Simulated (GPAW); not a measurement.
# Cl K-edge XANES of CaCl2 (Fm-3m)

Aim: the near-edge shape at the Cl K edge of CaCl2 (Fm-3m), and what the core hole does to it.

Program: GPAW 26.7.0. Level of theory: X-ray absorption from dipole matrix elements to empty bands, plane-wave PAW LDA. Results are calculated unless marked as measured.

### 1. The structure

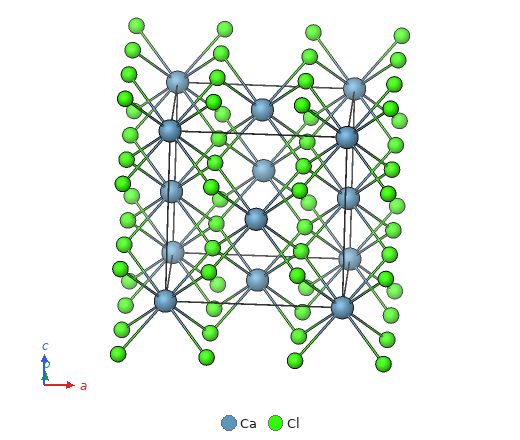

The cell as given, slightly off an axis (calcium blue, chlorine green). This picture shows the conventional cell, with its axes. Some periodic images of atoms are drawn too.

### 2. The field without a hole

A plain self-consistent run shows whether there is a gap, which decides the set-up of the core-hole run.

Input file scf.py:

```python
import numpy as np
from ase import Atoms
from ase.parallel import parprint, paropen
from gpaw import GPAW, PW, FermiDirac, Mixer, MixerDif, setup_paths
from gpaw.test import gen
setup_paths.insert(0, '.')
gen('Cl', name='nch1s', xcname='LDA', corehole=(1, 0, 0), write_xml=True)
from gpaw.mpi import world
world.barrier()

atoms = Atoms('CaCl2',
    cell=[[0, 3.35497126, 3.35497126],
     [3.35497126, 0, 3.35497126],
     [3.35497126, 3.35497126, 0]],
    scaled_positions=[[0, 0, 0],
     [0.75, 0.75, 0.75],
     [0.25, 0.25, 0.25]],
    pbc=True)
atoms.calc = calc = GPAW(legacy_gpaw=True, mode=PW(430, force_complex_dtype=True), xc='LDA', setups={1: 'nch1s'},
    kpts={'size': (7, 7, 7), 'gamma': True}, occupations=FermiDirac(0.05),
    charge=0, mixer=Mixer(0.1, 5, 50), maxiter=150,
    convergence={'density': 0.0001, 'eigenstates': 1e-6}, txt='scf.txt')
energy = atoms.get_potential_energy() + calc.get_reference_energy()
ef = calc.get_fermi_level()
out = dict(energy=energy, fermi=ef, forces=atoms.get_forces().tolist())
parprint(f'all-electron energy {energy:.4f} eV, Fermi level {ef:.4f} eV')
ev = np.array([[calc.get_eigenvalues(k, s) for k in range(len(calc.get_ibz_k_points()))] for s in range(calc.get_number_of_spins())])
out['homo'], out['lumo'], out['counts'] = ev[ev < ef].max(), ev[ev > ef].min(), sorted(set((ev < ef).sum((0, 2)).tolist()))
out['filled'] = (ev[:, 0] < ef).sum(1).tolist()
import json
with paropen('out.json', 'w') as f:
    json.dump(out, f)
```

Run with:

```console
OMP_NUM_THREADS=1 mpirun -n 4 gpaw python scf.py
```

Numbers of over 12 decimals in the logs are rounded to 6 here.

What it wrote:

```text
Input parameters:
  convergence: {density: 0.0001,
                eigenstates: 1e-06}
  kpts: {gamma: True,
         size: (7, 7, 7)}
  maxiter: 150
  mixer: {backend: pulay,
          beta: 0.1,
          method: separate,
          nmaxold: 5,
          weight: 50}
  mode: {ecut: 430.0,
         force_complex_dtype: True,
         name: pw}
  occupations: {fixmagmom: False,
                name: fermi-dirac,
                width: 0.05}
  setups: {1: nch1s}

Initialize ...

[... PAW data sets ...]

Reference energy: -43504.672125  # eV

Spin-paired calculation

[... convergence settings ...]
Symmetries present (total): 24
  [... symmetry matrices ...]

343 k-points: 7 x 7 x 7 Monkhorst-Pack grid
20 k-points in the irreducible part of the Brillouin zone
       k-points in crystal coordinates                weights
   0:     0.00000000    0.00000000    0.00000000          1/343
   1:     0.14285714    0.14285714    0.00000000          6/343
   2:     0.14285714    0.14285714    0.14285714          8/343
   3:     0.28571429    0.14285714    0.14285714         12/343
   4:     0.28571429    0.28571429    0.00000000          6/343
   5:     0.28571429    0.28571429    0.14285714         24/343
   6:     0.28571429    0.28571429    0.28571429          8/343
   7:     0.42857143   -0.28571429   -0.28571429         12/343
   8:     0.42857143    0.28571429   -0.42857143         48/343
   9:     0.42857143    0.28571429   -0.28571429         24/343
          ...
  19:     0.42857143    0.42857143    0.42857143          8/343

Wave functions: Plane wave expansion
  Cutoff energy: 430.000 eV
  Number of coefficients (min, max): 1471, 1541
  Pulay-stress correction: 0.000000 eV/Ang^3 (de/decut=0.000000)
  Using FFTW library
  Wavefunction extrapolation:
    Improved wavefunction reuse through dual PAW basis

Occupation numbers: Fermi-Dirac:
  width: 0.0500  # eV

Eigensolver
   Davidson(niter=2)

Densities:
  Coarse grid: 24*24*24 grid
  Fine grid: 48*48*48 grid
  Total Charge: 0.000000

Density mixing:
  Method: separate
  Backend: pulay
  Linear mixing parameter: 0.1
  old densities: 5
  Width of damping distribution: 1.1
  Damping of long wavelength oscillations: 50

[... Hamiltonian set-up ...]
Number of atoms: 3
Number of atomic orbitals: 13
Number of bands in calculation: 13
Number of valence electrons: 24
Bands to converge: occupied

... initialized

Initializing position-dependent things.

Density initialized from atomic densities
Creating initial wave functions:
  13 bands from LCAO basis set

                       Cl

            Cl

       Ca

Atomic positions and initial magnetic moments

Positions:
   0 Ca     0.000000    0.000000    0.000000    ( 0.0000,  0.0000,  0.0000)
   1 Cl     5.032457    5.032457    5.032457    ( 0.0000,  0.0000,  0.0000)
   2 Cl     1.677486    1.677486    1.677486    ( 0.0000,  0.0000,  0.0000)

Unit cell:
           periodic     x           y           z      points  spacing
  1. axis:    yes    0.000000    3.354971    3.354971    24     0.1614
  2. axis:    yes    3.354971    0.000000    3.354971    24     0.1614
  3. axis:    yes    3.354971    3.354971    0.000000    24     0.1614

  Lengths:   4.744646   4.744646   4.744646
  Angles:   60.000000  60.000000  60.000000

Effective grid spacing dv^(1/3) = 0.1761

iter:   1   -14.009948
iter:   2   -14.042332   -1.02  -1.25
iter:   3   -13.998361   -1.48  -1.36
iter:   4   -14.024340   -1.62  -1.54
iter:   5   -14.000424   -2.82  -1.85
iter:   6   -13.998400   -3.47  -2.41
iter:   7   -13.999665c  -3.99  -2.93
iter:   8   -13.998391c  -3.75  -2.58
iter:   9   -13.998407c  -4.98  -3.76
iter:  10   -13.998482c  -4.74  -3.68
iter:  11   -13.998485c  -5.59  -3.29
iter:  12   -13.998459c  -6.58c -3.26
iter:  13   -13.998499c  -6.03c -3.33
iter:  14   -13.998402c  -4.99  -3.22
iter:  15   -13.998401c  -5.46  -3.87
iter:  16   -13.998401c  -6.62c -4.45c

Converged after 16 iterations.

Dipole moment: (-0.000000, -0.000000, -0.000000) |e|*Ang

Energy contributions relative to reference atoms: (reference = -43504.672125)

Kinetic:         +8.714365
Potential:       -7.983335
External:        +0.000000
XC:             -14.177433
Entropy (-ST):   +0.000000
Local:           -0.551998
SIC:             +0.000000
--------------------------
Free energy:    -13.998401
Extrapolated:   -13.998401

Showing only first 2 kpts
 Kpt  Band  Eigenvalues  Occupancy
  0    10      1.24915    2.00000
  0    11      1.24915    2.00000
  0    12      6.60460    0.00000

  1    10      1.26772    2.00000
  1    11      1.26772    2.00000
  1    12      6.94864    0.00000

Fermi level: 3.75354

Gap: 4.647 eV
Transition (v -> c):
  (s=0, k=15, n=11, [0.43, 0.43, -0.14]) -> (s=0, k=16, n=12, [0.43, 0.43, 0.00])
Direct/indirect transitions are different
Direct gap: 4.774 eV
Transition at: (s=0, k=16, n=11, [0.43, 0.43, 0.00])

Forces in eV/Ang:
  0 Ca   -0.00000    0.00000   -0.00000
  1 Cl    0.00000    0.00000    0.00000
  2 Cl   -0.00000    0.00000    0.00000
Scalar-relativistic atomic LDA calculation for Cl (Chlorine, Z=17)
Core hole in 1s state (1s occupation: 2.0)
450 radial gridpoints.
|------------------------------------------------|
|------------------------------------------------|
[... the atom generator's iteration count ...]

Energy contributions:
-------------------------
Kinetic:     +461.711596
XC:           -26.712365
Potential:   -895.068763
-------------------------
Total:       -460.069532

state      eigenvalue         ekin         rmax
-----------------------------------------------
1s^2.0 :  -100.742161   137.761138        0.060
2s^2.0 :    -9.249220    21.499282        0.363
2p^6.0 :    -7.042117    20.643037        0.301
3s^2.0 :    -0.760282     3.449200        1.278
3p^5.0 :    -0.319739     2.486826        1.424
-----------------------------------------------
(units: Bohr and Hartree)

Generating PAW setup
Kinetic energy of the core from tauc = 443.785911
Cutoffs:
rc(s)=1.500
rc(p)=1.500
rc(d)=1.500
rc(vbar)=1.350
rc(comp)=1.500
rc(nct)=1.500

Kinetic energy of the core states: 442.379064
Charge: 0.0
Core electrons: 10.0
Valence electrons: 7.0
Pseudo-core charge: 0.174518
Shape function alpha=4.444
Pseudo-electron charge 7.502891
state    eigenvalue         norm
--------------------------------
3s(2) :    -0.760282     1.143215
*s    :     0.239718
3p(5) :    -0.319739     1.008389
*p    :     0.680261
*d    :     0.000000
--------------------------------

Diagonalizing with gridspacing h=0.050

state   all-electron     PAW
-------------------------------
3s:      -0.760282    -0.760987
3p:      -0.319739    -0.320416
*d:                    0.046341
*f:                    0.076040
-------------------------------
all-electron energy -43518.6705 eV, Fermi level 3.7535 eV
```

It took 5.3 s on 4 MPI ranks of Intel Xeon Platinum 8488C (Sapphire Rapids), shared host; peak memory 0.18 GiB.

The mesh shows a gap of 4.65 eV, so the hole is first treated in a charged cell, without the excited electron.

### 3. Spectrum without a core hole, Cl atom 2

This cheap baseline ignores the attraction of the hole: it shows the absorber's empty states as they are in the ground state. The data set with a hole of occupation 0 only carries the core orbital.

The absorber has 4 Ca at 2.91 Å (tetrahedral, site symmetry -43m).

Input file xas.py:

```python
import numpy as np
from ase import Atoms
from ase.parallel import parprint, paropen
from gpaw import GPAW, PW, FermiDirac, Mixer, MixerDif, setup_paths
from gpaw.test import gen
setup_paths.insert(0, '.')
gen('Cl', name='nch1s', xcname='LDA', corehole=(1, 0, 0), write_xml=True)
from gpaw.mpi import world
world.barrier()

atoms = Atoms('CaCl2',
    cell=[[0, 3.35497126, 3.35497126],
     [3.35497126, 0, 3.35497126],
     [3.35497126, 3.35497126, 0]],
    scaled_positions=[[0, 0, 0],
     [0.75, 0.75, 0.75],
     [0.25, 0.25, 0.25]],
    pbc=True)
atoms.calc = calc = GPAW(legacy_gpaw=True, mode=PW(430, force_complex_dtype=True), xc='LDA', setups={1: 'nch1s'},
    kpts={'size': (7, 7, 7), 'gamma': True}, occupations=FermiDirac(0.02),
    charge=0, mixer=Mixer(0.1, 5, 50), maxiter=150,
    convergence={'density': 0.0001, 'eigenstates': 1e-6}, txt='scf.txt')
energy = atoms.get_potential_energy() + calc.get_reference_energy()
ef = calc.get_fermi_level()
out = dict(energy=energy, fermi=ef, forces=atoms.get_forces().tolist())
parprint(f'all-electron energy {energy:.4f} eV, Fermi level {ef:.4f} eV')
ev = np.array([[calc.get_eigenvalues(k, s) for k in range(len(calc.get_ibz_k_points()))] for s in range(calc.get_number_of_spins())])
out['homo'], out['lumo'], out['counts'] = ev[ev < ef].max(), ev[ev > ef].min(), sorted(set((ev < ef).sum((0, 2)).tolist()))
out['filled'] = (ev[:, 0] < ef).sum(1).tolist()

from ase.units import Ha
from gpaw.xas import dipole_matrix_elements
nb = int(calc.get_number_of_electrons() / 2) + 48
top, nb = nb, nb + 8 + nb // 12
nscf = calc.fixed_density(kpts={'size': (6, 6, 6), 'gamma': True}, nbands=nb,
    convergence={'bands': top, 'eigenstates': 5e-3}, maxiter=60, txt='nscf.txt')
cell = atoms.cell.array
ops = [cell.T @ U.T @ np.linalg.inv(cell.T) for U in nscf.wfs.kd.symmetry.op_scc]
filled = [12]  # bands filled in the ground state, by spin
E = np.arange(-25, 34, 0.1)
fwhm = np.interp(E, [4, 25], [0.9, 3.5])
Y, X, zero, highest = 0, 0, 1e9, 1e9
for spin in range(nscf.get_number_of_spins()):
    wfs = nscf.wfs
    mine = wfs.bd.get_slice()  # this rank's bands
    A = dipole_matrix_elements(wfs.setups[1])
    eps = np.zeros((wfs.kd.nibzkpts, nb))
    d = np.zeros((3, A.shape[1], wfs.kd.nibzkpts, nb), complex)
    for kpt in wfs.kpt_u:
        if kpt.s == spin and 1 in kpt.P_ani:
            eps[kpt.k, mine] = kpt.eps_n * Ha
            d[:, :, kpt.k, mine] = (kpt.weight * wfs.nspins / 2) ** 0.5 * np.inner(A, kpt.P_ani[1])
    world.sum(eps)
    world.sum(d)
    T = np.einsum('amkn,bmkn->abkn', d, d.conj()).real
    T = sum(np.einsum('ai,ijkn,bj->abkn', R, T, R) for R in ops) / len(ops)
    empty = np.ones_like(eps, bool) & (np.arange(nb) >= filled[spin])
    zero, highest = min(zero, eps[empty].min()), min(highest, eps[:, top - 1].min())
    lines = [(eps, T, empty)] if spin == 0 else lines + [(eps, T, empty)]
for eps, T, empty in lines:
    f = np.einsum('aakn->akn', T).reshape(3, -1)
    x = eps.ravel() - zero
    w = np.interp(x, E, fwhm) / 2.35482
    g = np.exp(-0.5 * ((E[:, None] - x) / w) ** 2) / (w * (2 * np.pi) ** 0.5)
    Y = Y + (f * empty.ravel()) @ g.T
    X = X + (f * ~empty.ravel()) @ g.T
out.update(E=E.round(2).tolist(), xas=Y.tolist(), xes=X.tolist(), zero=zero, valid=highest - zero, nk=len(eps), nb=nb)
for i in range(0, len(E), 10):
    parprint(f'{E[i]:7.2f}', *(f'{v:10.3e}' for v in Y[:, i]))
import json
with paropen('out.json', 'w') as f:
    json.dump(out, f)
```

Run with:

```console
OMP_NUM_THREADS=1 mpirun -n 4 gpaw python xas.py
```

What it wrote:

```text
Input parameters:
  convergence: {density: 0.0001,
                eigenstates: 1e-06}
  kpts: {gamma: True,
         size: (7, 7, 7)}
  maxiter: 150
  mixer: {backend: pulay,
          beta: 0.1,
          method: separate,
          nmaxold: 5,
          weight: 50}
  mode: {ecut: 430.0,
         force_complex_dtype: True,
         name: pw}
  occupations: {fixmagmom: False,
                name: fermi-dirac,
[...]
*p    :     0.680261
*d    :     0.000000
--------------------------------

Diagonalizing with gridspacing h=0.050

state   all-electron     PAW
-------------------------------
3s:      -0.760282    -0.760987
3p:      -0.319739    -0.320416
*d:                    0.046341
*f:                    0.076040
-------------------------------
all-electron energy -43518.6705 eV, Fermi level 3.7535 eV
[...]
32.00  2.059e-06  2.059e-06  2.059e-06
  33.00  2.027e-06  2.027e-06  2.027e-06
[key lines of the parts left out:]
Converged after 16 iterations.
Dipole moment: (-0.000000, -0.000000, -0.000000) |e|*Ang
Free energy:    -13.998401
Fermi level: 3.75354
```

It took 8.8 s on 4 MPI ranks; peak memory 0.21 GiB.

The Cl K spectrum, Cl atom 2, no core hole (energy from the lowest empty level; intensity scaled to a mean of 1 over the first 20 eV):

```
E (eV)  intensity
  -2.0       0.00
  -0.5       0.01
   1.0       0.48
   2.5       1.45
   4.0       1.64
   5.5       1.16
   7.0       1.14
   8.5       1.32
  10.0       0.82
  11.5       0.89
  13.0       0.69
  14.5       0.65
  16.0       0.83
  17.5       1.07
  19.0       1.25
  20.5       1.13
  22.0       1.02
  23.5       0.95
  25.0       0.85
  26.5       0.79
  28.0       0.79
```

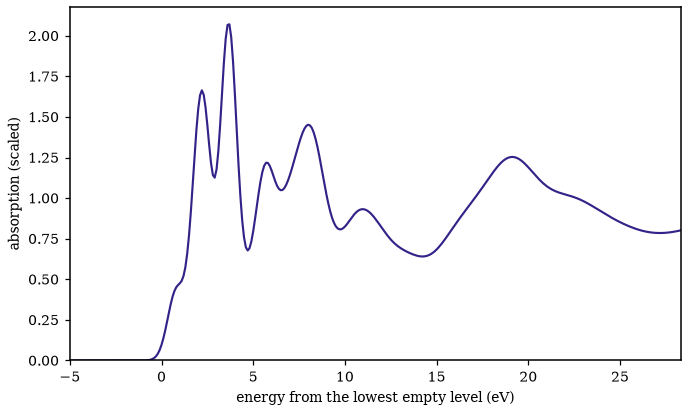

The Cl K edge, Cl atom 2, no core hole: main maxima at 2.2, 3.7 and 8.0 eV.

Main maxima below 24 eV (height): 2.2 eV (1.66), 3.7 eV (2.07), 5.7 eV (1.22), 8.0 eV (1.45), 11.0 eV (0.93) and 19.1 eV (1.25). A K edge sees empty p states on the absorber.

The same matrix elements for filled bands give the Cl K emission of Cl atom 2 (ground-state approximation; energy from the lowest empty level, largest value 1):

```
E (eV)  emission
 -24.0      0.00
 -22.5      0.00
 -21.0      0.00
 -19.5      0.00
 -18.0      0.00
 -16.5      0.00
 -15.0      0.00
 -13.5      0.00
 -12.0      0.00
 -10.5      0.00
  -9.0      0.00
  -7.5      0.55
  -6.0      0.78
  -4.5      0.33
  -3.0      0.00
  -1.5      0.00
   0.0      0.00
   1.5      0.00
   3.0      0.00
```

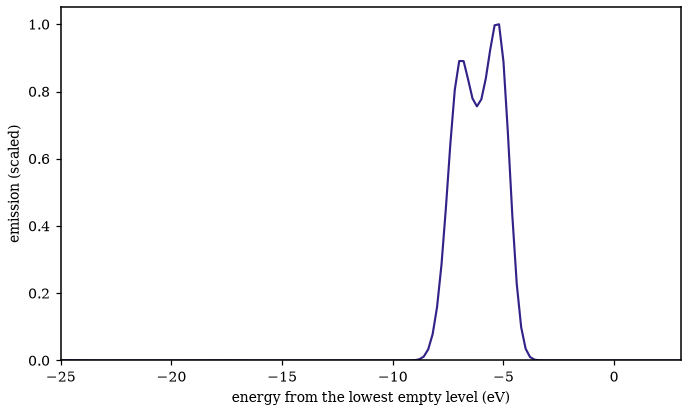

X-ray emission from the filled bands.

Emission maxima: -7.0 eV (0.89) and -5.2 eV (1.00).

### 4. Reference energy of the supercell

The photon energy needs a difference of total energies, so the cell and mesh of the coming hole run are first run without a hole.

scf.py, as its differences from that of step 2:

```diff
@@ -10,12 +10,21 @@
 
-atoms = Atoms('CaCl2',
-    cell=[[0, 3.35497126, 3.35497126],
-     [3.35497126, 0, 3.35497126],
-     [3.35497126, 3.35497126, 0]],
+atoms = Atoms('Ca4Cl8',
+    cell=[[0, -6.70994252, 0],
+     [-6.70994252, 0, 0],
+     [0, 0, -6.70994252]],
     scaled_positions=[[0, 0, 0],
+     [0.5, 0, 0.5],
+     [0, 0.5, 0.5],
+     [0.5, 0.5, 0],
+     [0.25, 0.25, 0.25],
+     [0.75, 0.25, 0.75],
+     [0.25, 0.75, 0.75],
+     [0.75, 0.75, 0.25],
      [0.75, 0.75, 0.75],
-     [0.25, 0.25, 0.25]],
+     [0.25, 0.75, 0.25],
+     [0.75, 0.25, 0.25],
+     [0.25, 0.25, 0.75]],
     pbc=True)
-atoms.calc = calc = GPAW(legacy_gpaw=True, mode=PW(430, force_complex_dtype=True), xc='LDA', setups={1: 'nch1s'},
-    kpts={'size': (7, 7, 7), 'gamma': True}, occupations=FermiDirac(0.05),
+atoms.calc = calc = GPAW(legacy_gpaw=True, mode=PW(430, force_complex_dtype=True), xc='LDA', setups={4: 'nch1s'},
+    kpts={'size': (3, 3, 3), 'gamma': True}, occupations=FermiDirac(0.02),
     charge=0, mixer=Mixer(0.1, 5, 50), maxiter=150,
```

Run with:

```console
OMP_NUM_THREADS=1 mpirun -n 4 gpaw python scf.py
```

What it wrote:

```text
Input parameters:
  convergence: {density: 0.0001,
                eigenstates: 1e-06}
  kpts: {gamma: True,
         size: (3, 3, 3)}
  maxiter: 150
  mixer: {backend: pulay,
          beta: 0.1,
          method: separate,
          nmaxold: 5,
          weight: 50}
  mode: {ecut: 430.0,
         force_complex_dtype: True,
         name: pw}
  occupations: {fixmagmom: False,
                name: fermi-dirac,
[...]
3s(2) :    -0.760282     1.143215
*s    :     0.239718
3p(5) :    -0.319739     1.008389
*p    :     0.680261
*d    :     0.000000
--------------------------------

Diagonalizing with gridspacing h=0.050

state   all-electron     PAW
-------------------------------
3s:      -0.760282    -0.760987
3p:      -0.319739    -0.320416
*d:                    0.046341
*f:                    0.076040
-------------------------------
all-electron energy -174074.6774 eV, Fermi level 3.7726 eV
[key lines of the parts left out:]
Converged after 16 iterations.
Dipole moment: (-0.000000, -0.000000, -0.000000) |e|*Ang
Free energy:    -55.988899
Fermi level: 3.77265
```

It took 14 s on 4 MPI ranks; peak memory 0.23 GiB; 55 s of CPU time.

Reference energy: -174074.677 eV with the cores included.

(Continued in part 2 of 2.)

[Banner, clock and machine lines of the logs are left out without a mark of their own.]

[Logs are printed without paths, hosts, clocks, repeated set-up lines and the standing remarks that a program may print on its own settings, such as how far it seeks lower states.]

[Hosts, paths, dates, database ids (printed as entryN), source tags and the programs' standing remarks are cut or masked in the printed files.]

[Lists of maxima count a maximum above −3 eV only where it reaches 4 % of the highest in the window and stands out from its surroundings by 2 % of it (1.5 % where it reaches 55 %); shoulders and weaker maxima are passed over, and of the rest the first, up to two pre-edge ones and the few strongest are named.]
